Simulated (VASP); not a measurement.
# Density of states of LaPt₂ by PBEsol and PBEsol with spin–orbit coupling

LaPt₂ (space group Fd3̄m, No. 227); a = 7.774 Å. The same cell was run in VASP with PBEsol and PBEsol with spin–orbit coupling. Each set counts from its own Fermi level. Curves are smoothed (Gaussian, σ = 0.1 eV). Projections count the spheres around the atoms, so they don't add up to the total.

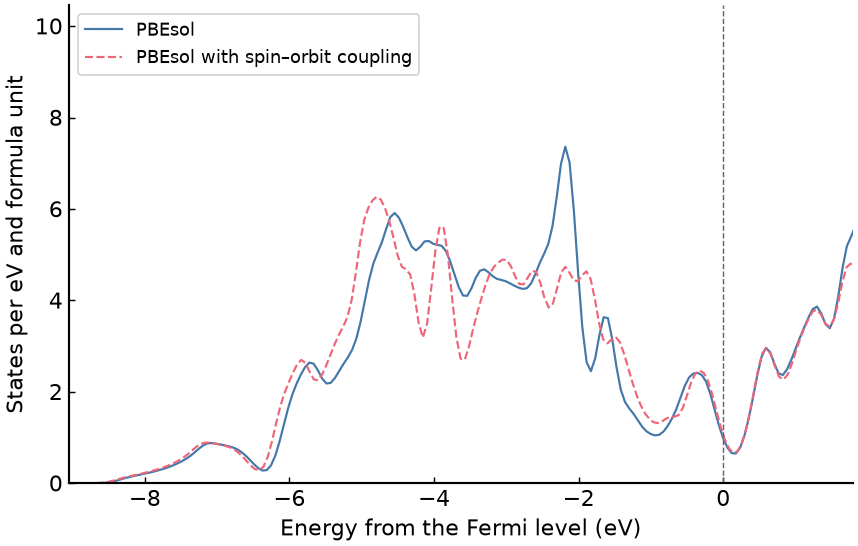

Means are taken over the group of filled bands that holds most of a shell.

| level | states at the Fermi level (per eV and formula unit) | mean energy of filled Pt d (eV) |
| --- | --- | --- |
| PBEsol | 0.89 | −3.37 |
| PBEsol with spin–orbit coupling | 0.94 | −3.45 |

Counted from the Fermi level, the filled Pt d states lie at −3.37 eV on average with PBEsol and at −3.45 eV with PBEsol with spin–orbit coupling. A mean energy doesn't show how spin–orbit coupling splits a shell; the curves do.

Values given without a source come from calculations.

Measured cost of the runs behind these results (VASP, SCF and DOS, LaPt2, 6 atoms, k-mesh 6×6×6, cutoff 400 eV), all on 4 MPI ranks of Intel Xeon Platinum 8124M at 3.00GHz (Skylake/Cascade Lake), shared host:

| level | wall time |
| --- | --- |
| PBEsol | 36 s |
| PBEsol, spin-orbit | 2.4 min |
